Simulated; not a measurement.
# Cu₂SnHgSe₄: a superstructure and its bands

Cu₂SnHgSe₄, tetragonal, space group I4̄2m (No. 121), with a = 5.829 Å and c = 11.418 Å. The primitive cell is four times as large as that of a simpler lattice with two atoms a cell, if the elements that take turns on its sites are counted as one. The map shows how much of each wave vector k of the small cell the states hold. For this picture levels are drawn 120 meV wide (full width at half height); dark means much weight. Calculated with the LDA functional (a plane-wave cutoff of 420 eV and 6 × 6 × 6 k-points). Zero is the Fermi level. Labels are those of the small cell's zone, taken as ideal and cubic; the true cell departs from that a little, so points that a cubic lattice makes alike can differ here.

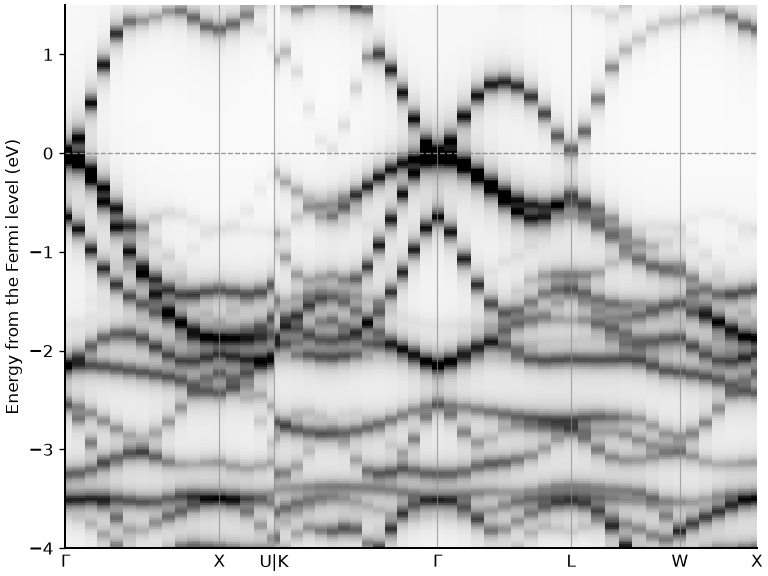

Between −4.0 eV and the Fermi level, 1 % of the weight lies in levels that hold at least 0.8 of a state (levels at one energy counted together), and 75 % in levels under half. So most of the filled weight in this range is shared among several levels. Deeper bands aren't counted, and may be mixed less or more.

## Exercises

1. Why are some of the bands faint?

## Answers

1. The true cell is four times as large, so four wave vectors of the small cell fold onto one, and the order mixes their states. A state's shares over them add up to one. A state that is faint here has its weight at the others.

Counted by oxidation states this would be a semiconductor: LDA makes gaps too small and may have closed this one, or nearly so. Spin–orbit coupling is left out; it splits the Hg 5d level in two, over 1 eV apart.

Run time: 58 s on 4 threads of Intel Xeon Platinum 8488C (Sapphire Rapids), shared host (SCF, states at listed k-points, bands and DOS, LDA, Cu2SnHgSe4, 8 atoms, k-mesh 6×6×6, cutoff 420 eV, dense mesh 10×10×10).
